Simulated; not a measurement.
# BGeH3 (triplet): PBE, BLYP, r2SCAN, PBE0, B3LYP over vertical spin and charge gaps and displaced geometries, cc-pVDZ

Aim: run BGeH3 (triplet) with these functionals over vertical spin and charge gaps and displaced geometries, and hold them against the top wave-function level at the same points.

Method: cc-pVDZ, all electrons in the functionals; program: unnamed code, Gaussian basis.

To be run: PBE, BLYP, r2SCAN, PBE0, B3LYP, at charge 0, triplet; charge 0, singlet; charge 0, quintet; charge 1, doublet; charge 1, quartet; displaced geometry v1; displaced geometry v2 (not every functional at every point).

23 further runs of the same task are left out: 1 for a mislabelled method, 2 for a known fault of the program, 8 that didn't finish, 12 set aside as unsound or not needed.

## (1) The system

The geometry is a PBE0/def2-TZVP stationary point (not a proven minimum). No spin-orbit coupling is included. The filled d shell of Ge may be among the frozen orbitals whatever the setting's name suggests; the logs give the count.

5 atoms, charge 0, spin multiplicity 3.

Atoms are counted from 1 here; the program's logs count them from 0.

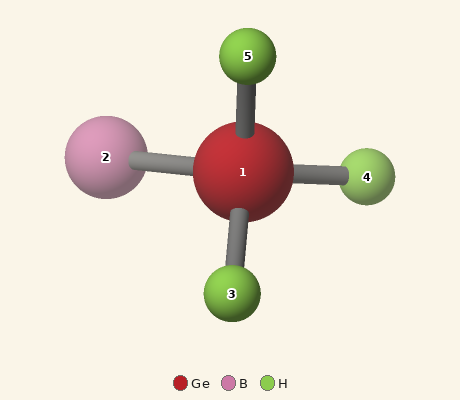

The geometry (germanium red, boron pink, hydrogen green); atoms are numbered from 1 in the order of the file.

As a file:

| atom | x (Å) | y (Å) | z (Å) |
| --- | --- | --- | --- |
| Ge1 | -0.00146 | 0.00000 | 0.23715 |
| B2 | 0.02955 | 0.00000 | -1.80425 |
| H3 | 0.64891 | 1.25223 | 0.85453 |
| H4 | -1.50967 | -0.00009 | 0.55230 |
| H5 | 0.64907 | -1.25215 | 0.85453 |

No dispersion term is added. B3LYP takes the VWN-RPA correlation.

The geometry shown and the zero of energy belong to the point charge 0, triplet. The yardstick, UCCSDT(Q), and other wave-function levels (R restricted, U unrestricted, valence and pair active spaces) come from earlier runs.

## (2) PBE, charge 0, triplet

The input, in.yaml:

```yaml
crystal:
  periodic: [false, false, false]
  atoms:
    - {symbol: Ge, position_ang: [-0.001461, 0.000000, 0.237148]}
    - {symbol: B, position_ang: [0.029551, 0.000003, -1.804248]}
    - {symbol: H, position_ang: [0.648910, 1.252233, 0.854533]}
    - {symbol: H, position_ang: [-1.509666, -0.000094, 0.552300]}
    - {symbol: H, position_ang: [0.649065, -1.252153, 0.854532]}
basis:
  gaussian: {orbitals: cc-pVDZ}
magnetization: {spin_polarized: true, initial_magnetization: 2}
hamiltonian: {xc: {name: PBE}}
output: {orbitals: {seedname: orbitals}}
```

Command:

```bash
$ dft run in.yaml --threads 1 --pin off --events-out ev --progress --plain --max-ram 2393MiB
```

The program printed, shortened:

```text
Functional definition: PBE
  name "PBE"
  cite "Perdew, Burke & Ernzerhof, Phys. Rev. Lett. 77, 3865 (1996) doi:10.1103/PhysRevLett.77.3865"
  parent pbe
[...]
703 factors; their error is unknown
[...]
mean field -57227.36084108 eV, -2103.0667208114 hartree, gradient 5.6e-6 eV, S^2 2.002125; 4 other end points of the search recorded, 0 dependent functions left out
reference -57227.36087456 eV, -2103.0667220418 hartree; 21, 19 occupied and 35, 37 virtual orbitals, 703 factors
Total energy: -57227.36087456 eV, -2103.0667220418 hartree
```

It took 6 s on 1 thread of Arm Neoverse V1, shared host.

From the report: ⟨S²⟩ of the determinant 2.002 (pure triplet: 2.00).

## (3) PBE, charge 0, singlet

Edit in.yaml of step 2 so:

```diff
@@ -10,3 +10,3 @@
   gaussian: {orbitals: cc-pVDZ}
-magnetization: {spin_polarized: true, initial_magnetization: 2}
+magnetization: {spin_polarized: true, initial_magnetization: 0}
 hamiltonian: {xc: {name: PBE}}
```

The command is unchanged.

The program printed, shortened:

```text
Functional definition: PBE
  name "PBE"
  cite "Perdew, Burke & Ernzerhof, Phys. Rev. Lett. 77, 3865 (1996) doi:10.1103/PhysRevLett.77.3865"
  parent pbe
[...]
703 factors; their error is unknown
[...]
mean field -57227.83297265 eV, -2103.0840713263 hartree, gradient 7.3e-6 eV, S^2 0.382708; 14 other end points of the search recorded, 0 dependent functions left out
reference -57227.83300479 eV, -2103.0840725077 hartree; 20, 20 occupied and 36, 36 virtual orbitals, 703 factors
Total energy: -57227.83300479 eV, -2103.0840725077 hartree
```

Run time: 16 s. Hardware: 1 thread of Arm Neoverse V1, shared host.

From the report: ⟨S²⟩ of the determinant 0.383 (pure singlet: 0.00).

From charge 0, triplet: -0.472 eV.

## (4) PBE, charge 0, quintet

Edit in.yaml of step 3 so:

```diff
@@ -10,3 +10,3 @@
   gaussian: {orbitals: cc-pVDZ}
-magnetization: {spin_polarized: true, initial_magnetization: 0}
+magnetization: {spin_polarized: true, initial_magnetization: 4}
 hamiltonian: {xc: {name: PBE}}
```

Launched as before.

The program printed, shortened:

```text
Functional definition: PBE
  name "PBE"
  cite "Perdew, Burke & Ernzerhof, Phys. Rev. Lett. 77, 3865 (1996) doi:10.1103/PhysRevLett.77.3865"
  parent pbe
[...]
703 factors; their error is unknown
[...]
mean field -57222.90797126 eV, -2102.9030808636 hartree, gradient 2.2e-5 eV, S^2 6.002811; 6 other end points of the search recorded, 0 dependent functions left out
reference -57222.90800527 eV, -2102.9030821136 hartree; 22, 18 occupied and 34, 38 virtual orbitals, 703 factors
Total energy: -57222.90800527 eV, -2102.9030821136 hartree
```

Run time: 7 s. Hardware: 1 thread of Arm Neoverse V1, shared host.

From the report: ⟨S²⟩ of the determinant 6.003 (pure quintet: 6.00).

From charge 0, triplet: +4.453 eV.

## (5) PBE, charge 1, doublet

Edit in.yaml of step 4 so:

```diff
@@ -10,3 +10,4 @@
   gaussian: {orbitals: cc-pVDZ}
-magnetization: {spin_polarized: true, initial_magnetization: 4}
+total_charge: 1
+magnetization: {spin_polarized: true, initial_magnetization: 1}
 hamiltonian: {xc: {name: PBE}}
```

Launched as before.

The program printed, shortened:

```text
Functional definition: PBE
  name "PBE"
  cite "Perdew, Burke & Ernzerhof, Phys. Rev. Lett. 77, 3865 (1996) doi:10.1103/PhysRevLett.77.3865"
  parent pbe
[...]
703 factors; their error is unknown
[...]
mean field -57219.64034861 eV, -2102.7829979461 hartree, gradient 3.7e-5 eV, S^2 0.753322; 0 other end points of the search recorded, 0 dependent functions left out
reference -57219.64038107 eV, -2102.7829991392 hartree; 20, 19 occupied and 36, 37 virtual orbitals, 703 factors
Total energy: -57219.64038107 eV, -2102.7829991392 hartree
```

Wall time 1.8 s (1 thread of Arm Neoverse V1, shared host).

From the report: ⟨S²⟩ of the determinant 0.753 (pure doublet: 0.75).

From charge 0, triplet: +7.720 eV.

## (6) PBE, charge 1, quartet

Edit in.yaml of step 5 so:

```diff
@@ -11,3 +11,3 @@
 total_charge: 1
-magnetization: {spin_polarized: true, initial_magnetization: 1}
+magnetization: {spin_polarized: true, initial_magnetization: 3}
 hamiltonian: {xc: {name: PBE}}
```

Launched as before.

The program printed, shortened:

```text
Functional definition: PBE
  name "PBE"
  cite "Perdew, Burke & Ernzerhof, Phys. Rev. Lett. 77, 3865 (1996) doi:10.1103/PhysRevLett.77.3865"
  parent pbe
[...]
703 factors; their error is unknown
[...]
mean field -57215.52118759 eV, -2102.6316215707 hartree, gradient 2.7e-6 eV, S^2 3.755563; 15 other end points of the search recorded, 0 dependent functions left out
reference -57215.52122126 eV, -2102.6316228081 hartree; 21, 18 occupied and 35, 38 virtual orbitals, 703 factors
Total energy: -57215.52122126 eV, -2102.6316228081 hartree
```

Run time: 19 s. Hardware: 1 thread of Arm Neoverse V1, shared host.

From the report: ⟨S²⟩ of the determinant 3.756 (pure quartet: 3.75).

From charge 0, triplet: +11.840 eV.

## (7) PBE, displaced geometry v1

The input, in.yaml:

```yaml
crystal:
  periodic: [false, false, false]
  atoms:
    - {symbol: Ge, position_ang: [-0.000115, 0.001784, 0.240328]}
    - {symbol: B, position_ang: [0.030064, -0.014356, -1.812222]}
    - {symbol: H, position_ang: [0.697387, 1.297185, 0.803946]}
    - {symbol: H, position_ang: [-1.563966, -0.017956, 0.531516]}
    - {symbol: H, position_ang: [0.552381, -1.253836, 0.782258]}
basis:
  gaussian: {orbitals: cc-pVDZ}
magnetization: {spin_polarized: true, initial_magnetization: 2}
hamiltonian: {xc: {name: PBE}}
output: {orbitals: {seedname: orbitals}}
```

Launched as before.

The program printed, shortened:

```text
Functional definition: PBE
  name "PBE"
  cite "Perdew, Burke & Ernzerhof, Phys. Rev. Lett. 77, 3865 (1996) doi:10.1103/PhysRevLett.77.3865"
  parent pbe
[...]
703 factors; their error is unknown
[...]
mean field -57227.27965247 eV, -2103.0637371850 hartree, gradient 3.9e-6 eV, S^2 2.002153; 3 other end points of the search recorded, 0 dependent functions left out
reference -57227.27968528 eV, -2103.0637383908 hartree; 21, 19 occupied and 35, 37 virtual orbitals, 703 factors
Total energy: -57227.27968528 eV, -2103.0637383908 hartree
```

Run time: 5 s. Hardware: 1 thread of Arm Neoverse V1, shared host.

From the report: ⟨S²⟩ of the determinant 2.002 (pure triplet: 2.00).

From charge 0, triplet: +0.081 eV.

## (8) PBE, displaced geometry v2

The input, in.yaml:

```yaml
crystal:
  periodic: [false, false, false]
  atoms:
    - {symbol: Ge, position_ang: [0.021502, 0.001305, 0.236353]}
    - {symbol: B, position_ang: [-0.112361, 0.009681, -1.793449]}
    - {symbol: H, position_ang: [0.583619, 1.229488, 0.857152]}
    - {symbol: H, position_ang: [-1.491849, -0.078108, 0.573133]}
    - {symbol: H, position_ang: [0.563824, -1.349300, 0.772482]}
basis:
  gaussian: {orbitals: cc-pVDZ}
magnetization: {spin_polarized: true, initial_magnetization: 2}
hamiltonian: {xc: {name: PBE}}
output: {orbitals: {seedname: orbitals}}
```

Launched as before.

The program printed, shortened:

```text
Functional definition: PBE
  name "PBE"
  cite "Perdew, Burke & Ernzerhof, Phys. Rev. Lett. 77, 3865 (1996) doi:10.1103/PhysRevLett.77.3865"
  parent pbe
[...]
703 factors; their error is unknown
[...]
mean field -57227.28975514 eV, -2103.0641084513 hartree, gradient 4.7e-6 eV, S^2 2.002354; 3 other end points of the search recorded, 0 dependent functions left out
reference -57227.28978831 eV, -2103.0641096702 hartree; 21, 19 occupied and 35, 37 virtual orbitals, 703 factors
Total energy: -57227.28978831 eV, -2103.0641096702 hartree
```

Wall time 4 s (1 thread of Arm Neoverse V1, shared host).

From the report: ⟨S²⟩ of the determinant 2.002 (pure triplet: 2.00).

From charge 0, triplet: +0.071 eV.

## (9) BLYP, charge 0, triplet

The input, in.yaml:

```yaml
crystal:
  periodic: [false, false, false]
  atoms:
    - {symbol: Ge, position_ang: [-0.001461, 0.000000, 0.237148]}
    - {symbol: B, position_ang: [0.029551, 0.000003, -1.804248]}
    - {symbol: H, position_ang: [0.648910, 1.252233, 0.854533]}
    - {symbol: H, position_ang: [-1.509666, -0.000094, 0.552300]}
    - {symbol: H, position_ang: [0.649065, -1.252153, 0.854532]}
basis:
  gaussian: {orbitals: cc-pVDZ}
magnetization: {spin_polarized: true, initial_magnetization: 2}
hamiltonian: {xc: {name: BLYP}}
```

Launched as before.

The program printed, shortened:

```text
Functional definition: BLYP
  name "BLYP"
  cite "Becke, Phys. Rev. A 38, 3098 (1988) doi:10.1103/PhysRevA.38.3098"
  cite "Lee, Yang & Parr, Phys. Rev. B 37, 785 (1988) doi:10.1103/PhysRevB.37.785"
[...]
703 factors; their error is unknown
[...]
mean field -57238.20842575 eV, -2103.4653621951 hartree, gradient 4.1e-6 eV, S^2 2.001917; 4 other end points of the search recorded, 0 dependent functions left out
reference -57238.20872318 eV, -2103.4653731255 hartree; 21, 19 occupied and 35, 37 virtual orbitals, 703 factors
Total energy: -57238.20872318 eV, -2103.4653731255 hartree
```

Wall time 5.5 s (1 thread of Arm Neoverse V1, shared host).

From the report: ⟨S²⟩ of the determinant 2.002 (pure triplet: 2.00).

## (10) BLYP, charge 1, quartet

Edit in.yaml of step 9 so:

```diff
@@ -10,3 +10,4 @@
   gaussian: {orbitals: cc-pVDZ}
-magnetization: {spin_polarized: true, initial_magnetization: 2}
+total_charge: 1
+magnetization: {spin_polarized: true, initial_magnetization: 3}
 hamiltonian: {xc: {name: BLYP}}
```

Launched as before.

The program printed, shortened:

```text
Functional definition: BLYP
  name "BLYP"
  cite "Becke, Phys. Rev. A 38, 3098 (1988) doi:10.1103/PhysRevA.38.3098"
  cite "Lee, Yang & Parr, Phys. Rev. B 37, 785 (1988) doi:10.1103/PhysRevB.37.785"
[...]
703 factors; their error is unknown
[...]
mean field -57226.47364410 eV, -2103.0341169237 hartree, gradient 2.4e-6 eV, S^2 3.756763; 20 other end points of the search recorded, 0 dependent functions left out
reference -57226.47392528 eV, -2103.0341272569 hartree; 21, 18 occupied and 35, 38 virtual orbitals, 703 factors
Total energy: -57226.47392528 eV, -2103.0341272569 hartree
```

Wall time 20 s (1 thread of Arm Neoverse V1, shared host).

From the report: ⟨S²⟩ of the determinant 3.757 (pure quartet: 3.75).

From charge 0, triplet: +11.735 eV.

## (11) r2SCAN, charge 0, triplet

Edit in.yaml of step 10 so:

```diff
@@ -10,4 +10,4 @@
   gaussian: {orbitals: cc-pVDZ}
-total_charge: 1
-magnetization: {spin_polarized: true, initial_magnetization: 3}
-hamiltonian: {xc: {name: BLYP}}
+magnetization: {spin_polarized: true, initial_magnetization: 2}
+hamiltonian: {xc: {name: r2SCAN}}
+output: {forces: true}
```

The command is unchanged.

The program printed:

```text
Functional definition: r2SCAN
  name "r2SCAN"
  cite "Furness, Kaplan, Ning, Perdew & Sun, J. Phys. Chem. Lett. 11, 8208 (2020) doi:10.1021/acs.jpclett.0c02405"
  cite "Furness, Kaplan, Ning, Perdew & Sun, J. Phys. Chem. Lett. 11, 9248 (2020) doi:10.1021/acs.jpclett.0c03077"
  parent r2scan
  parameter k0 = 0.174
  parameter k1 = 0.065
  parameter a1 = 4.9479
  exchange = r2scan_x(k0 = k0, k1 = k1, a1 = a1)
  correlation = r2scan_c
703 factors; their error is unknown
mean field evaluation 1: about -57236.2484 eV, gradient 6.9e0 eV
mean field evaluation 2: about -57236.6459 eV, gradient 2.6e0 eV
mean field evaluation 4: about -57236.7257 eV, gradient 3.0e-1 eV
mean field evaluation 8: about -57236.7110 eV, gradient 1.0e-2 eV
mean field evaluation 16: about -57236.7110 eV, gradient 3.6e-5 eV
mean field evaluation 32: about -57236.6281 eV, gradient 3.1e-1 eV
mean field -57236.71104926 eV, -2103.4103346240 hartree, gradient 8.1e-8 eV, S^2 2.003766; 4 other end points of the search recorded, 0 dependent functions left out
the calculation of the forces begins
reference -57236.71106006 eV, -2103.4103350209 hartree; 21, 19 occupied and 35, 37 virtual orbitals, 703 factors
Total energy: -57236.71106006 eV, -2103.4103350209 hartree
Atom 0 at    -0.001461     0.000000     0.237148 Å, force     0.035258     0.000002    -0.079081 eV/Å
Atom 1 at     0.029551     0.000003    -1.804248 Å, force    -0.010065    -0.000001     0.007929 eV/Å
Atom 2 at     0.648910     1.252233     0.854533 Å, force    -0.006333     0.019039     0.026833 eV/Å
Atom 3 at    -1.509666    -0.000094     0.552300 Å, force    -0.012528    -0.000001     0.017486 eV/Å
Atom 4 at     0.649065    -1.252153     0.854532 Å, force    -0.006331    -0.019040     0.026833 eV/Å
Dipole moment:     0.003493     0.000000     0.110431 e Å
```

It took 27 s on 1 thread of Arm Neoverse V1, shared host.

From the report: ⟨S²⟩ of the determinant 2.004 (pure triplet: 2.00).

## (12) r2SCAN, charge 0, singlet

Edit in.yaml of step 11 so:

```diff
@@ -10,4 +10,3 @@
   gaussian: {orbitals: cc-pVDZ}
-magnetization: {spin_polarized: true, initial_magnetization: 2}
+magnetization: {spin_polarized: true, initial_magnetization: 0}
 hamiltonian: {xc: {name: r2SCAN}}
-output: {forces: true}
```

Same command.

The program printed, shortened:

```text
Functional definition: r2SCAN
  name "r2SCAN"
  cite "Furness, Kaplan, Ning, Perdew & Sun, J. Phys. Chem. Lett. 11, 8208 (2020) doi:10.1021/acs.jpclett.0c02405"
  cite "Furness, Kaplan, Ning, Perdew & Sun, J. Phys. Chem. Lett. 11, 9248 (2020) doi:10.1021/acs.jpclett.0c03077"
  parent r2scan
[...]
703 factors; their error is unknown
[...]
mean field -57237.02264334 eV, -2103.4217854953 hartree, gradient 6.7e-6 eV, S^2 0.561710; 8 other end points of the search recorded, 0 dependent functions left out
reference -57237.02265403 eV, -2103.4217858883 hartree; 20, 20 occupied and 36, 36 virtual orbitals, 703 factors
Total energy: -57237.02265403 eV, -2103.4217858883 hartree
```

It took 35 s on 1 thread of Arm Neoverse V1, shared host.

From the report: ⟨S²⟩ of the determinant 0.562 (pure singlet: 0.00). The determinant is far from a pure spin state, so its energy mixes those of several spin states (harmless only where they are near-degenerate, as at dissociation).

From charge 0, triplet: -0.312 eV.

## (13) r2SCAN, charge 0, quintet

Edit in.yaml of step 12 so:

```diff
@@ -10,3 +10,4 @@
   gaussian: {orbitals: cc-pVDZ}
-magnetization: {spin_polarized: true, initial_magnetization: 0}
+magnetization: {spin_polarized: true, initial_magnetization: 4}
 hamiltonian: {xc: {name: r2SCAN}}
+output: {forces: true}
```

The command is unchanged.

The program printed:

```text
Functional definition: r2SCAN
  name "r2SCAN"
  cite "Furness, Kaplan, Ning, Perdew & Sun, J. Phys. Chem. Lett. 11, 8208 (2020) doi:10.1021/acs.jpclett.0c02405"
  cite "Furness, Kaplan, Ning, Perdew & Sun, J. Phys. Chem. Lett. 11, 9248 (2020) doi:10.1021/acs.jpclett.0c03077"
  parent r2scan
  parameter k0 = 0.174
  parameter k1 = 0.065
  parameter a1 = 4.9479
  exchange = r2scan_x(k0 = k0, k1 = k1, a1 = a1)
  correlation = r2scan_c
703 factors; their error is unknown
mean field evaluation 1: about -57228.4165 eV, gradient 1.6e1 eV
mean field evaluation 2: about -57207.8782 eV, gradient 4.1e1 eV
mean field evaluation 4: about -57232.1744 eV, gradient 5.3e0 eV
mean field evaluation 8: about -57232.4678 eV, gradient 2.2e-1 eV
mean field evaluation 16: about -57232.4553 eV, gradient 7.9e-5 eV
mean field evaluation 32: about -57231.0373 eV, gradient 3.6e-3 eV
mean field evaluation 64: about -57231.2611 eV, gradient 1.0e1 eV
mean field -57232.45528405 eV, -2103.2539381374 hartree, gradient 7.9e-5 eV, S^2 6.006780; 4 other end points of the search recorded, 0 dependent functions left out
the calculation of the forces begins
reference -57232.45529495 eV, -2103.2539385378 hartree; 22, 18 occupied and 34, 38 virtual orbitals, 703 factors
Total energy: -57232.45529495 eV, -2103.2539385378 hartree
Atom 0 at    -0.001461     0.000000     0.237148 Å, force     0.132202     0.000007     1.675178 eV/Å
Atom 1 at     0.029551     0.000003    -1.804248 Å, force    -0.013241    -0.000000    -1.293608 eV/Å
Atom 2 at     0.648910     1.252233     0.854533 Å, force     0.180473     0.208787    -0.101160 eV/Å
Atom 3 at    -1.509666    -0.000094     0.552300 Å, force    -0.479933    -0.000030    -0.179251 eV/Å
Atom 4 at     0.649065    -1.252153     0.854532 Å, force     0.180499    -0.208764    -0.101160 eV/Å
Dipole moment:    -0.034357    -0.000002     0.608139 e Å
```

Wall time 20 s (1 thread of Arm Neoverse V1, shared host).

From the report: ⟨S²⟩ of the determinant 6.007 (pure quintet: 6.00).

From charge 0, triplet: +4.256 eV.

## (14) r2SCAN, charge 1, doublet

Edit in.yaml of step 13 so:

```diff
@@ -10,3 +10,4 @@
   gaussian: {orbitals: cc-pVDZ}
-magnetization: {spin_polarized: true, initial_magnetization: 4}
+total_charge: 1
+magnetization: {spin_polarized: true, initial_magnetization: 1}
 hamiltonian: {xc: {name: r2SCAN}}
```

Same command.

The program printed:

```text
Functional definition: r2SCAN
  name "r2SCAN"
  cite "Furness, Kaplan, Ning, Perdew & Sun, J. Phys. Chem. Lett. 11, 8208 (2020) doi:10.1021/acs.jpclett.0c02405"
  cite "Furness, Kaplan, Ning, Perdew & Sun, J. Phys. Chem. Lett. 11, 9248 (2020) doi:10.1021/acs.jpclett.0c03077"
  parent r2scan
  parameter k0 = 0.174
  parameter k1 = 0.065
  parameter a1 = 4.9479
  exchange = r2scan_x(k0 = k0, k1 = k1, a1 = a1)
  correlation = r2scan_c
703 factors; their error is unknown
mean field evaluation 1: about -57227.0782 eV, gradient 1.3e1 eV
mean field evaluation 2: about -57210.7228 eV, gradient 4.8e1 eV
mean field evaluation 4: about -57228.7703 eV, gradient 2.3e0 eV
mean field evaluation 8: about -57228.8170 eV, gradient 6.4e-2 eV
mean field evaluation 16: about -57228.8006 eV, gradient 9.6e-5 eV
mean field -57228.80060929 eV, -2103.1196313170 hartree, gradient 4.8e-5 eV, S^2 0.755410; 0 other end points of the search recorded, 0 dependent functions left out
the calculation of the forces begins
reference -57228.80062045 eV, -2103.1196317273 hartree; 20, 19 occupied and 36, 37 virtual orbitals, 703 factors
Total energy: -57228.80062045 eV, -2103.1196317273 hartree
Atom 0 at    -0.001461     0.000000     0.237148 Å, force    -0.103361    -0.000007     1.706478 eV/Å
Atom 1 at     0.029551     0.000003    -1.804248 Å, force     0.081943     0.000005    -0.412387 eV/Å
Atom 2 at     0.648910     1.252233     0.854533 Å, force     0.033998     0.047676    -0.481535 eV/Å
Atom 3 at    -1.509666    -0.000094     0.552300 Å, force    -0.046584    -0.000003    -0.331022 eV/Å
Atom 4 at     0.649065    -1.252153     0.854532 Å, force     0.034004    -0.047671    -0.481535 eV/Å
Dipole moment:     0.028207     0.000002    -0.757276 e Å
```

It took 6 s on 1 thread of Arm Neoverse V1, shared host.

From the report: ⟨S²⟩ of the determinant 0.755 (pure doublet: 0.75).

From charge 0, triplet: +7.910 eV.

## (15) r2SCAN, charge 1, quartet

Edit in.yaml of step 14 so:

```diff
@@ -11,4 +11,3 @@
 total_charge: 1
-magnetization: {spin_polarized: true, initial_magnetization: 1}
+magnetization: {spin_polarized: true, initial_magnetization: 3}
 hamiltonian: {xc: {name: r2SCAN}}
-output: {forces: true}
```

Same command.

The program printed, shortened:

```text
Functional definition: r2SCAN
  name "r2SCAN"
  cite "Furness, Kaplan, Ning, Perdew & Sun, J. Phys. Chem. Lett. 11, 8208 (2020) doi:10.1021/acs.jpclett.0c02405"
  cite "Furness, Kaplan, Ning, Perdew & Sun, J. Phys. Chem. Lett. 11, 9248 (2020) doi:10.1021/acs.jpclett.0c03077"
  parent r2scan
[...]
703 factors; their error is unknown
[...]
mean field -57224.75053313 eV, -2102.9707937634 hartree, gradient 7.4e-6 eV, S^2 3.764797; 9 other end points of the search recorded, 0 dependent functions left out
reference -57224.75054440 eV, -2102.9707941777 hartree; 21, 18 occupied and 35, 38 virtual orbitals, 703 factors
Total energy: -57224.75054440 eV, -2102.9707941777 hartree
```

It took 55 s on 1 thread of Arm Neoverse V1, shared host.

From the report: ⟨S²⟩ of the determinant 3.765 (pure quartet: 3.75).

From charge 0, triplet: +11.961 eV.

[end of part 1 of 3]
